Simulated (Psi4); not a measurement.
# CAM-B3LYP/aug-cc-pVDZ run of CH5N (methylamine)

Aim: the vertical ionisation energy of CH5N (methylamine) at CAM-B3LYP/aug-cc-pVDZ, from 2 runs. 

The calculation is run with Psi4 1.11.

**Experimental background.**

NIST CCCBDB quotes, for the gas: dipole moment 1.31 D.

The runs below are set against these values where they give the same quantity.

**1. Starting point**

The species is CH5N (7 atoms), meant as a singlet with charge 0. SMILES: `CN`. The coordinates come from a PBE0-D4/def2-TZVP relaxation.

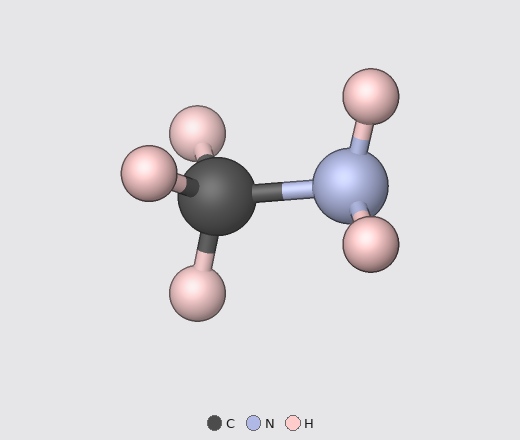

Viewed from a chosen angle; carbon dark grey, nitrogen light blue, hydrogen pink.

**2. Energy and forces at CAM-B3LYP/aug-cc-pVDZ**

calc.py

```python
import psi4

psi4.set_memory(1600000000)
psi4.set_num_threads(1)
psi4.set_output_file('output.dat', False)

molecule = psi4.geometry("""
0 1
C     -0.473800    -0.138400    -0.281500
N      0.801600     0.390900     0.170500
H     -0.984400    -0.806400     0.427500
H     -0.327200    -0.690700    -1.212500
H     -1.150500     0.689300    -0.505500
H      1.448000    -0.360600     0.373500
H      0.686300     0.915800     1.027900
symmetry c1
""")

options = {'basis': 'aug-cc-pVDZ', 'puream': True, 'e_convergence': 1e-09, 'd_convergence': 1e-08, 'scf_type': 'pk', 'dft_radial_points': 99, 'dft_spherical_points': 590}
psi4.set_options(options)

e_tot, wfn = psi4.gradient('CAM-B3LYP', molecule=molecule, return_wfn=True)
psi4.oeprop(wfn, 'QUADRUPOLE', 'LOWDIN_CHARGES', 'WIBERG_LOWDIN_INDICES', title='CAM-B3LYP')
print('gradient / Eh bohr^-1')
print(e_tot.np.round(6))
print(f'energy = {wfn.energy():.10f} Eh')
for k, v in sorted(psi4.core.scalar_variables().items()):
    print(f'{k:45s} {v:18.10f}')
```

Command:

```sh
python calc.py
```

output.dat:

```text
[...]
  Running in c1 symmetry.
[...]
  Nuclear repulsion =   42.140878598199343
[...]
  Multiplicity = 1
[...]
  Nalpha       = 9
  Nbeta        = 9
[...]
    Number of basis functions: 91
[...]
   @RKS iter   1:   -95.55098296232475   -2.90071e-01   8.17192e-03 ADIIS/DIIS
[...]
   @RKS iter  10:   -95.81670768385196   -1.01892e-11   5.04829e-09 DIIS
[...]
    Orbital Energies [Eh]
    ---------------------
    Doubly Occupied:
       1A    -14.386556     2A    -10.273382     3A     -0.962430
       4A     -0.738958     5A     -0.563040     6A     -0.511235
       7A     -0.472193     8A     -0.432262     9A     -0.305933
[...]
  @RKS Final Energy:   -95.81670768385196
   => Energetics <=
    Nuclear Repulsion Energy =             42.1408785981993432
    One-Electron Energy =                -211.7064851634966089
    Two-Electron Energy =                  83.9234659609588789
    DFT Exchange-Correlation Energy =     -10.1745670795135741
    Empirical Dispersion Energy =           0.0000000000000000
    VV10 Nonlocal Energy =                  0.0000000000000000
    Total Energy =                        -95.8167076838519591
[...]
  -Total Gradient:
     Atom            X                  Y                   Z
    ------   -----------------  -----------------  -----------------
       1        0.002509533317     0.000903436202     0.001264421602
       2       -0.001245074757    -0.000937976171     0.000227764239
       3        0.000694872011     0.001556541983    -0.002251499787
       4       -0.000636893664     0.001631033543     0.002973888123
       5        0.001990738047    -0.002755585461     0.000732372942
       6       -0.002803131809     0.001719656277    -0.000510084407
       7       -0.000509889554    -0.002117046806    -0.002436800076
[...]
 Multipole Moments:
 ------------------------------------------------------------------------------------
     Multipole            Electronic (a.u.)      Nuclear  (a.u.)        Total (a.u.)
 ------------------------------------------------------------------------------------
 L = 1.  Multiply by 2.5417464519 to convert [e a0] to [Debye]
 Dipole X            :          0.9154585           -1.0956830           -0.1802245
 Dipole Y            :          0.4669649           -0.7749266           -0.3079617
 Dipole Z            :          0.1548531            0.2360722            0.3909253
 Magnitude           :                                                    0.5292862
 L = 2.  Multiply by 1.3450342976 to convert [e a0^2] to [Debye ang]
 Quadrupole XX       :        -48.3645807           37.4964669          -10.8681138
 Quadrupole XY       :        -10.9302012            9.6741715           -1.2560297
[...]
```

The script printed:

```text
gradient / Eh bohr^-1
[[ 0.00251   0.000903  0.001264]
 [-0.001245 -0.000938  0.000228]
 [ 0.000695  0.001557 -0.002251]
 [-0.000637  0.001631  0.002974]
 [ 0.001991 -0.002756  0.000732]
 [-0.002803  0.00172  -0.00051 ]
 [-0.00051  -0.002117 -0.002437]]
energy = -95.8167076839 Eh
CURRENT ENERGY                                    -95.8167076839
CURRENT REFERENCE ENERGY                          -95.8167076839
DD SOLVATION ENERGY                                 0.0000000000
DFT FUNCTIONAL TOTAL ENERGY                       -95.8167076839
DFT TOTAL ENERGY                                  -95.8167076839
DFT VV10 ENERGY                                     0.0000000000
DFT XC ENERGY                                     -10.1745670795
GRID ELECTRONS ALPHA                                8.9999998242
GRID ELECTRONS BETA                                 8.9999998242
GRID ELECTRONS TOTAL                               17.9999996484
NUCLEAR REPULSION ENERGY                           42.1408785982
ONE-ELECTRON ENERGY                              -211.7064851635
PCM POLARIZATION ENERGY                             0.0000000000
PE ENERGY                                           0.0000000000
SCF ITERATION ENERGY                              -95.8167076839
SCF ITERATIONS                                     10.0000000000
SCF TOTAL ENERGY                                  -95.8167076839
TWO-ELECTRON ENERGY                                83.9234659610
XC GRID RADIAL POINTS                              99.0000000000
XC GRID SPHERICAL POINTS                          590.0000000000
XC GRID TOTAL POINTS                           392356.0000000000
```

Run time: 19 s. Hardware: 1 thread of Intel Xeon 6975P-C (Granite Rapids), shared host; peak memory 0.98 GiB.

**3. The doublet cation: the energy at UCAM-B3LYP/aug-cc-pVDZ**

input.in

```
memory 1.6 GB

molecule {
  1 2
  C     -0.473800    -0.138400    -0.281500
  N      0.801600     0.390900     0.170500
  H     -0.984400    -0.806400     0.427500
  H     -0.327200    -0.690700    -1.212500
  H     -1.150500     0.689300    -0.505500
  H      1.448000    -0.360600     0.373500
  H      0.686300     0.915800     1.027900
  symmetry c1
  no_reorient
  no_com
}

set basis aug-cc-pVDZ
set reference uks
set puream true
set e_convergence 1e-09
set d_convergence 1e-08
set scf_type pk
set dft_radial_points 99
set dft_spherical_points 590
set maxiter 100

E, wfn = energy('cam-b3lyp', return_wfn=True)
oeprop(wfn, 'MAYER_INDICES', 'WIBERG_LOWDIN_INDICES', 'MULLIKEN_CHARGES')
```

Command:

```sh
psi4 -i input.in -o input.out -n 1
```

input.out (excerpt; [...] marks lines left out):

```text
[...]
  Running in c1 symmetry.
[...]
  Nuclear repulsion =   42.140878598199343
[...]
  Multiplicity = 2
[...]
  Nalpha       = 9
  Nbeta        = 8
[...]
    Number of basis functions: 91
[...]
   @UKS iter   1:   -95.36894306775723   -1.08031e-01   4.67623e-03 ADIIS/DIIS
[...]
   @UKS iter  13:   -95.46155743902122   -4.23483e-12   3.97041e-09 DIIS
[...]
   @S^2 Observed:                7.545096903E-01
[...]
  @UKS Final Energy:   -95.46155743902122
   => Energetics <=
    Nuclear Repulsion Energy =             42.1408785981993432
    One-Electron Energy =                -205.9854814957128042
    Two-Electron Energy =                  78.3548868389112272
    DFT Exchange-Correlation Energy =      -9.9718413804189918
    Empirical Dispersion Energy =           0.0000000000000000
    VV10 Nonlocal Energy =                  0.0000000000000000
    Total Energy =                        -95.4615574390212203
[...]
 Multipole Moments:
 ------------------------------------------------------------------------------------
     Multipole            Electronic (a.u.)      Nuclear  (a.u.)        Total (a.u.)
 ------------------------------------------------------------------------------------
 L = 1.  Multiply by 2.5417464519 to convert [e a0] to [Debye]
 Dipole X            :         -4.0602329            4.6120656            0.5518327
 Dipole Y            :         -3.0424358            3.1242842            0.0818484
 Dipole Z            :          1.2094739           -0.7267887            0.4826853
 Magnitude           :                                                    0.7377016
[...]
  Mulliken Charges: (a.u.)
   Center  Symbol    Alpha    Beta     Spin     Total
       1     C     2.44788  2.48742 -0.03954  1.06471
       2     N     3.83560  2.93280  0.90280  0.23160
       3     H     0.61022  0.47666  0.13356 -0.08688
       4     H     0.60549  0.58766  0.01783 -0.19315
       5     H     0.60554  0.58768  0.01786 -0.19322
       6     H     0.44766  0.46392 -0.01626  0.08841
       7     H     0.44760  0.46386 -0.01626  0.08854
   Total alpha =  9.00000, Total beta =  8.00000, Total charge =  1.00000
  Mayer Bond Indices:
[...]
```

It took 25 s on 1 thread of Intel Xeon 6975P-C (Granite Rapids), shared host; peak memory 0.98 GiB.

**4. Summary of results**

At CAM-B3LYP/aug-cc-pVDZ:

```
                                          quantity         value
                        singlet CH5N: total energy  -95.81671 Eh
                       singlet CH5N: dipole moment        1.35 D
                         singlet CH5N: HOMO energy      -8.32 eV
                         singlet CH5N: LUMO energy       0.30 eV
                       singlet CH5N: HOMO–LUMO gap       8.62 eV
            singlet CH5N: largest force on an atom    0.179 eV/Å
                      doublet cation: total energy  -95.46156 Eh
doublet cation: HOMO energy (highest over α and β)     -18.70 eV
 doublet cation: LUMO energy (lowest over α and β)     -11.04 eV
                              doublet cation: ⟨S²⟩         0.755
vertical ionisation energy (to the doublet cation)      9.664 eV
```

Removing an electron at fixed nuclei costs 9.66 eV (932 kJ/mol). −ε(HOMO) before ionisation, 8.32 eV, is 1.34 eV below this ionisation energy. At CAM-B3LYP/aug-cc-pVDZ: Experiment gives 1.31 D for the dipole moment (NIST CCCBDB), so the computed value is 0.04 D (2.7 %) too high.
